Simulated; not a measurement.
## Elastic-constant calculation, with input and output: AlCo (part 1 of 2)

System: AlCo (Pm-3m, 2 atoms in the cell).
Method: DFT, r2SCAN, plane waves, PAW, no spin polarisation.

The structure derives from a Materials Project entry. Figures and captions count atoms from 1; the log counts them from 0 in places.

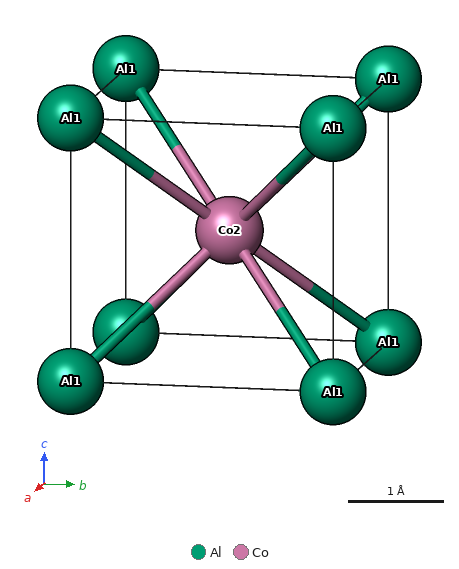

**Figure 1.** The structure (ball-and-stick view of the cell of the calculation, seen slightly off an axis; atoms are numbered from 1 in the order of the input).

### The input
```yaml
crystal:
  lattice:
    - [2.82314374431, 0.0, 0.0]
    - [0.0, 2.82314374431, 0.0]
    - [0.0, 0.0, 2.82314374431]
  atoms:
    - { symbol: Al, position: [0.0, 0.0, 0.0] }
    - { symbol: Co, position: [0.5, 0.5, 0.5] }
kpoints:
  mp_grid: { grid: [16, 16, 16] }
scf:
  occupations: { method: tetrahedron_uncorrected }
  eigensolver: { kind: davidson }
hamiltonian:
  xc: r2scan
  pseudopotentials: { kind: paw }
elastic:
  mode: relaxed_ion
  stencil: two_point
  amplitude: 0.008
basis:
  precision: f64
  ecutwfc: "550 eV"
```

Command:
```bash
dft run input.yaml --threads 1 --pin off --max-ram 2560MiB --backend cpu --events-out ev --progress --plain --runs-dir out
```

### Output
```
Engine: dft, aarch64-unknown-linux-gnu
Pseudopotentials: kind: paw
Pseudopotential: Al, paw, valence charge 3, recommended cutoff 500 eV (meta_gga), Al.paw
Pseudopotential: Co, paw, valence charge 17, recommended cutoff 500 eV (meta_gga), Co.paw
Functional definition: r2SCAN
  parameter k0 = 0.174
  parameter k1 = 0.065
  parameter a1 = 4.9479
  exchange = r2scan_x(k0 = k0, k1 = k1, a1 = a1)
  correlation = r2scan_c
davidson cushion auto → on  (no smearing: the cushion is to keep the highest requested band from converging to the state above it; pin scf.eigensolver.cushion to override)
Crystal: 2 atoms, lattice volume = 22.501 Å³
Basis set: ecut = 550 eV, 691 PW (Γ), exchange–correlation on 96×96×96 points (64 copies of the dense FFT grid, shifted against one another)
Bands: 14, of which v1, the nominal top of the filled ones, is band 10 counted from 1 (9 counted from 0)
Symmetry: 48 space group operations
Space group: Pm-3m (ITA 221), of the structure as read, at distance tolerance 2.8e-5 Å
k-points: 165 of 4096
Non-local potential: Al, projectors of the file, l = 0: 2, l = 1: 2, l = 2: 1
Non-local potential: Co, projectors of the file, l = 0: 3, l = 1: 2, l = 2: 3, l = 3: 1
PAW form: soft (Blöchl's): semilocal exchange-correlation on the pseudo side does not see the compensation charge
PAW frozen core: Al, regenerated for the run's functional (the file was generated under x = pbe(κ = 0.804, μ = 0.2195149727645171), c = pbe(β = 0.06672455060314922))
PAW frozen core: Co, regenerated for the run's functional (the file was generated under x = pbe(κ = 0.804, μ = 0.2195149727645171), c = pbe(β = 0.06672455060314922))
PAW one-centre angular grid: Al, 302 points (default); XC on 160 Gauss nodes
PAW one-centre angular grid: Co, 590 points (default); XC on 160 Gauss nodes
Initial density: superposition of atomic densities (neutral atoms: chi_scale 0, normalization atom), corrected by the library's trained network
Initial wavefunctions: pseudopotential atomic-orbital guess
Functional: x = r2scan, c = r2scan; τ floored in thin density (d = 2e-4 eV/Å³)
SCF iter   1: F=—  HF=-5672.953441 eV  |F-HF|=—  |Δ(HF+E_count)|=         —  Δρ=7.64e-3  dr2=4.58e-3  dr2_τ=5.47e-2  ethr=1.77e-3  ⟨swp⟩=7.5  Hψ=11568  notcnv=0
preconditioner: auto → none  [metal: no gap  n_scr=6 (ndim 8)  ℏωp=27.1 eV  f_vac=0.000  sad-step TF]
SCF iter   2: F=—  HF=-5673.013752 eV  |F-HF|=—  |Δ(HF+E_count)|=   6.03e-2  Δρ=7.59e-3  dr2=6.79e-3  dr2_τ=1.76e-4  ethr=2.29e-5  ⟨swp⟩=4.1  Hψ=9086  notcnv=0
SCF iter   3: F=—  HF=-5673.022533 eV  |F-HF|=—  |Δ(HF+E_count)|=   8.78e-3  Δρ=2.18e-2  dr2=7.28e-2  dr2_τ=6.35e-4  ethr=2.29e-5  ⟨swp⟩=4.0  Hψ=8195  notcnv=0  recentre
iter 4 solved again at ethr=2.09e-6 eV; its pass at ethr=2.29e-5 eV (dr2=4.18e-4 eV) is discarded
SCF iter   4: F=—  HF=-5673.013713 eV  |F-HF|=—  |Δ(HF+E_count)|=   8.82e-3  Δρ=1.79e-3  dr2=4.15e-4  dr2_τ=1.83e-5  ethr=2.09e-6  ⟨swp⟩=2.0  Hψ=12453  notcnv=0
SCF iter   5: F=—  HF=-5673.013730 eV  |F-HF|=—  |Δ(HF+E_count)|=   1.72e-5  Δρ=8.33e-4  dr2=1.13e-4  dr2_τ=5.21e-6  ethr=2.08e-6  ⟨swp⟩=2.0  Hψ=5280  notcnv=0
SCF iter   6: F=—  HF=-5673.013725 eV  |F-HF|=—  |Δ(HF+E_count)|=   4.42e-6  Δρ=1.44e-4  dr2=1.81e-6  dr2_τ=2.06e-7  ethr=5.67e-7  ⟨swp⟩=2.0  Hψ=5281  notcnv=0  defer=1
SCF iter   7: F=—  HF=-5673.013727 eV  |F-HF|=—  |Δ(HF+E_count)|=   1.57e-6  Δρ=6.75e-5  dr2=3.79e-7  dr2_τ=3.01e-8  ethr=9.04e-9  ⟨swp⟩=4.0  Hψ=7799  notcnv=0
SCF iter   8: F=—  HF=-5673.013727 eV  |F-HF|=—  |Δ(HF+E_count)|=   2.24e-7  Δρ=4.25e-5  dr2=1.79e-7  dr2_τ=6.47e-9  ethr=1.89e-9  ⟨swp⟩=2.0  Hψ=5280  notcnv=0
SCF iter   9: F=—  HF=-5673.013727 eV  |F-HF|=—  |Δ(HF+E_count)|=   4.33e-8  Δρ=3.64e-6  dr2=1.73e-9  dr2_τ=1.97e-10  ethr=8.93e-10  ⟨swp⟩=3.0  Hψ=6029  notcnv=0
SCF iter  10: F=—  HF=-5673.013727 eV  |F-HF|=—  |Δ(HF+E_count)|=   1.16e-9  Δρ=1.05e-6  dr2=1.31e-10  dr2_τ=4.61e-12  ethr=8.65e-12  ⟨swp⟩=3.9  Hψ=8032  notcnv=0
SCF iter  11: F=—  HF=-5673.013727 eV  |F-HF|=—  |Δ(HF+E_count)|=  5.82e-11  Δρ=2.30e-7  dr2=5.78e-12  dr2_τ=4.32e-13  ethr=1.00e-12  ⟨swp⟩=3.0  Hψ=5904  notcnv=0
SCF iter  12: F=—  HF=-5673.013727 eV  |F-HF|=—  |Δ(HF+E_count)|=  9.09e-13  Δρ=4.07e-8  dr2=3.25e-13  dr2_τ=1.05e-14  ethr=1.00e-12  ⟨swp⟩=2.0  Hψ=5280  notcnv=0
SCF iter  13: F=-5673.013727 eV  HF=-5673.013727 eV  |F-HF|=1.82e-12  |Δ(HF+E_count)|=    0.00e0  Δρ=9.76e-9  dr2=5.11e-15  dr2_τ=1.75e-15  ethr=1.00e-12  ⟨swp⟩=2.0  Hψ=5280  notcnv=0
SCF 1 converged in 13 iterations: F = -5673.013727 eV  dr2 = 5.11e-15
  Residual-converged pass: ⟨swp⟩=4.0  Hψ=7371  notcnv=0  max |occ|·‖R‖ = 1.0e-8 eV (tolerance 1.0e-8 eV)  dr2=2.21e-15  dr2_τ=1.88e-15  dr2_onsite=3.57e-15  max |Δocc| = 2.9e-13
  greatest PAW one-centre occupation: 1.002 electrons in one spin orbital (limit 2), on the Co atom at site 1 (counted from 0), in its partial waves of l = 1
Initial density: handed on by an earlier stage of this run
Initial wavefunctions: those handed on with the density
iter 1 solved again at ethr=1.00e-12 eV; its pass at ethr=1.00e-1 eV (dr2=2.21e-15 eV) is discarded
SCF iter   1: F=—  HF=-5673.013727 eV  |F-HF|=—  |Δ(HF+E_count)|=         —  Δρ=7.83e-9  dr2=2.21e-15  dr2_τ=1.88e-15  ethr=1.00e-12  ⟨swp⟩=2.0  Hψ=8250  notcnv=0
preconditioner: auto → none  [metal: no gap  n_scr=6 (ndim 8)  ℏωp=27.1 eV  f_vac=0.000]
SCF iter   2: F=-5673.013727 eV  HF=-5673.013727 eV  |F-HF|=1.82e-12  |Δ(HF+E_count)|=  1.82e-12  Δρ=7.80e-9  dr2=9.53e-15  dr2_τ=2.51e-16  ethr=1.00e-12  ⟨swp⟩=2.0  Hψ=5280  notcnv=0
SCF 2 converged in 2 iterations: F = -5673.013727 eV  dr2 = 9.53e-15
  Residual-converged pass: ⟨swp⟩=3.0  Hψ=6083  notcnv=0  reapply=47  max |occ|·‖R‖ = 1.0e-8 eV (tolerance 1.0e-8 eV)  dr2=1.27e-14  dr2_τ=2.63e-16  dr2_onsite=2.23e-15  max |Δocc| = 1.8e-13
Crystal: 2 atoms, lattice volume = 22.321 Å³
Basis set: ecut = 550 eV, 651 PW (Γ), exchange–correlation on 96×96×96 points (64 copies of the dense FFT grid, shifted against one another)
Symmetry: 16 space group operations
k-points: 405 of 4096
iter 1 solved again at ethr=3.05e-6 eV; its pass at ethr=1.00e-1 eV (dr2=6.09e-4 eV) is discarded
SCF iter   1: F=—  HF=-5673.009997 eV  |F-HF|=—  |Δ(HF+E_count)|=         —  Δρ=1.96e-3  dr2=4.73e-4  dr2_τ=3.63e-3  ethr=3.05e-6  ⟨swp⟩=5.8  Hψ=40100  notcnv=0  defer=234
preconditioner: auto → none  [metal: no gap  n_scr=6 (ndim 8)  ℏωp=27.2 eV  f_vac=0.000]
SCF iter   2: F=—  HF=-5673.012365 eV  |F-HF|=—  |Δ(HF+E_count)|=   2.37e-3  Δρ=4.10e-3  dr2=2.39e-3  dr2_τ=1.04e-5  ethr=2.36e-6  ⟨swp⟩=4.1  Hψ=19477  notcnv=0  defer=6  recentre
SCF iter   3: F=—  HF=-5673.012079 eV  |F-HF|=—  |Δ(HF+E_count)|=   2.86e-4  Δρ=8.46e-4  dr2=8.00e-5  dr2_τ=5.46e-6  ethr=2.36e-6  ⟨swp⟩=3.1  Hψ=15484  notcnv=0
iter 4 solved again at ethr=2.41e-8 eV; its pass at ethr=4.00e-7 eV (dr2=4.83e-6 eV) is discarded
SCF iter   4: F=—  HF=-5673.012071 eV  |F-HF|=—  |Δ(HF+E_count)|=   7.85e-6  Δρ=2.22e-4  dr2=4.64e-6  dr2_τ=1.44e-6  ethr=2.41e-8  ⟨swp⟩=2.9  Hψ=26657  notcnv=0  defer=3
SCF iter   5: F=—  HF=-5673.012073 eV  |F-HF|=—  |Δ(HF+E_count)|=   2.18e-6  Δρ=1.11e-4  dr2=1.16e-6  dr2_τ=1.09e-7  ethr=2.32e-8  ⟨swp⟩=3.0  Hψ=15018  notcnv=0  defer=3
SCF iter   6: F=—  HF=-5673.012073 eV  |F-HF|=—  |Δ(HF+E_count)|=   2.47e-7  Δρ=6.25e-5  dr2=5.93e-7  dr2_τ=1.01e-8  ethr=5.82e-9  ⟨swp⟩=2.7  Hψ=13479  notcnv=0  defer=3
SCF iter   7: F=—  HF=-5673.012073 eV  |F-HF|=—  |Δ(HF+E_count)|=   6.90e-8  Δρ=3.87e-6  dr2=2.44e-9  dr2_τ=5.65e-10  ethr=2.97e-9  ⟨swp⟩=2.0  Hψ=12964  notcnv=0  defer=4
SCF iter   8: F=—  HF=-5673.012073 eV  |F-HF|=—  |Δ(HF+E_count)|=   5.25e-9  Δρ=4.53e-6  dr2=2.37e-9  dr2_τ=1.06e-10  ethr=1.22e-11  ⟨swp⟩=4.3  Hψ=24268  notcnv=0  defer=4  reapply=3
SCF iter   9: F=—  HF=-5673.012073 eV  |F-HF|=—  |Δ(HF+E_count)|=  7.28e-11  Δρ=1.79e-6  dr2=3.48e-10  dr2_τ=1.68e-11  ethr=1.18e-11  ⟨swp⟩=2.0  Hψ=12963  notcnv=0  defer=3
SCF iter  10: F=—  HF=-5673.012073 eV  |F-HF|=—  |Δ(HF+E_count)|=  3.46e-11  Δρ=7.00e-7  dr2=5.48e-11  dr2_τ=1.96e-12  ethr=1.74e-12  ⟨swp⟩=2.0  Hψ=12972  notcnv=0  defer=3
SCF iter  11: F=—  HF=-5673.012073 eV  |F-HF|=—  |Δ(HF+E_count)|=  7.28e-12  Δρ=6.13e-8  dr2=3.67e-13  dr2_τ=2.44e-13  ethr=1.00e-12  ⟨swp⟩=2.3  Hψ=13095  notcnv=0
SCF iter  12: F=—  HF=-5673.012073 eV  |F-HF|=—  |Δ(HF+E_count)|=  2.73e-12  Δρ=1.66e-8  dr2=9.12e-15  dr2_τ=4.53e-14  ethr=1.00e-12  ⟨swp⟩=2.0  Hψ=12960  notcnv=0
SCF iter  13: F=-5673.012073 eV  HF=-5673.012073 eV  |F-HF|=9.09e-13  |Δ(HF+E_count)|=  9.09e-13  Δρ=9.25e-9  dr2=5.51e-15  dr2_τ=2.73e-15  ethr=1.00e-12  ⟨swp⟩=2.0  Hψ=12960  notcnv=0
SCF 3 converged in 13 iterations: F = -5673.012073 eV  dr2 = 5.51e-15
  Residual-converged pass: ⟨swp⟩=4.0  Hψ=18254  notcnv=0  max |occ|·‖R‖ = 9.9e-9 eV (tolerance 1.0e-8 eV)  dr2=9.59e-15  dr2_τ=9.41e-15  dr2_onsite=6.10e-15  max |Δocc| = 5.4e-13
Crystal: 2 atoms, lattice volume = 22.681 Å³
iter 1 solved again at ethr=4.29e-9 eV; its pass at ethr=1.00e-1 eV (dr2=8.58e-7 eV) is discarded
SCF iter   1: F=—  HF=-5673.012235 eV  |F-HF|=—  |Δ(HF+E_count)|=         —  Δρ=1.21e-4  dr2=1.14e-6  dr2_τ=1.48e-6  ethr=4.29e-9  ⟨swp⟩=6.3  Hψ=35380  notcnv=0  defer=467  reapply=1
preconditioner: auto → none  [metal: no gap  n_scr=6 (ndim 8)  ℏωp=27.0 eV  f_vac=0.000]
SCF iter   2: F=—  HF=-5673.012239 eV  |F-HF|=—  |Δ(HF+E_count)|=   4.22e-6  Δρ=1.70e-4  dr2=3.88e-6  dr2_τ=9.48e-8  ethr=4.29e-9  ⟨swp⟩=4.8  Hψ=19079  notcnv=0  defer=184  recentre
SCF iter   3: F=—  HF=-5673.012239 eV  |F-HF|=—  |Δ(HF+E_count)|=   4.01e-7  Δρ=6.16e-5  dr2=3.92e-7  dr2_τ=7.74e-8  ethr=4.29e-9  ⟨swp⟩=3.4  Hψ=16021  notcnv=0  defer=11
iter 4 solved again at ethr=3.49e-11 eV; its pass at ethr=1.96e-9 eV (dr2=6.98e-9 eV) is discarded
SCF iter   4: F=—  HF=-5673.012239 eV  |F-HF|=—  |Δ(HF+E_count)|=   3.87e-7  Δρ=1.73e-5  dr2=8.05e-9  dr2_τ=1.32e-8  ethr=3.49e-11  ⟨swp⟩=4.0  Hψ=31145  notcnv=0  defer=2
SCF iter   5: F=—  HF=-5673.012239 eV  |F-HF|=—  |Δ(HF+E_count)|=   8.84e-8  Δρ=7.66e-6  dr2=7.24e-9  dr2_τ=3.79e-10  ethr=3.49e-11  ⟨swp⟩=2.0  Hψ=12966  notcnv=0
SCF iter   6: F=—  HF=-5673.012239 eV  |F-HF|=—  |Δ(HF+E_count)|=   1.54e-9  Δρ=2.08e-6  dr2=5.63e-10  dr2_τ=2.44e-11  ethr=3.49e-11  ⟨swp⟩=2.0  Hψ=12960  notcnv=0
SCF iter   7: F=—  HF=-5673.012239 eV  |F-HF|=—  |Δ(HF+E_count)|=  1.36e-10  Δρ=3.19e-7  dr2=1.24e-11  dr2_τ=3.31e-12  ethr=2.82e-12  ⟨swp⟩=3.0  Hψ=14982  notcnv=0
SCF iter   8: F=—  HF=-5673.012239 eV  |F-HF|=—  |Δ(HF+E_count)|=  2.73e-12  Δρ=1.44e-7  dr2=2.78e-12  dr2_τ=1.75e-13  ethr=1.00e-12  ⟨swp⟩=2.0  Hψ=12960  notcnv=0
SCF iter   9: F=—  HF=-5673.012239 eV  |F-HF|=—  |Δ(HF+E_count)|=  1.82e-12  Δρ=5.95e-8  dr2=4.86e-13  dr2_τ=5.02e-14  ethr=1.00e-12  ⟨swp⟩=2.0  Hψ=12960  notcnv=0
SCF iter  10: F=-5673.012239 eV  HF=-5673.012239 eV  |F-HF|=9.09e-13  |Δ(HF+E_count)|=  1.82e-12  Δρ=1.20e-8  dr2=8.90e-15  dr2_τ=6.11e-15  ethr=1.00e-12  ⟨swp⟩=2.0  Hψ=12960  notcnv=0
SCF 4 converged in 10 iterations: F = -5673.012239 eV  dr2 = 8.90e-15
  Residual-converged pass: ⟨swp⟩=4.0  Hψ=16977  notcnv=0  max |occ|·‖R‖ = 1.0e-8 eV (tolerance 1.0e-8 eV)  dr2=6.34e-15  dr2_τ=3.63e-15  dr2_onsite=7.32e-15  max |Δocc| = 3.2e-13
```

Timing: the run behind this (2 atoms in its input) took 3.2 min of wall time on one thread of Arm Neoverse V1, with a peak memory of 0.56 GiB. The host was shared, so the time is rough. The program was a development build.
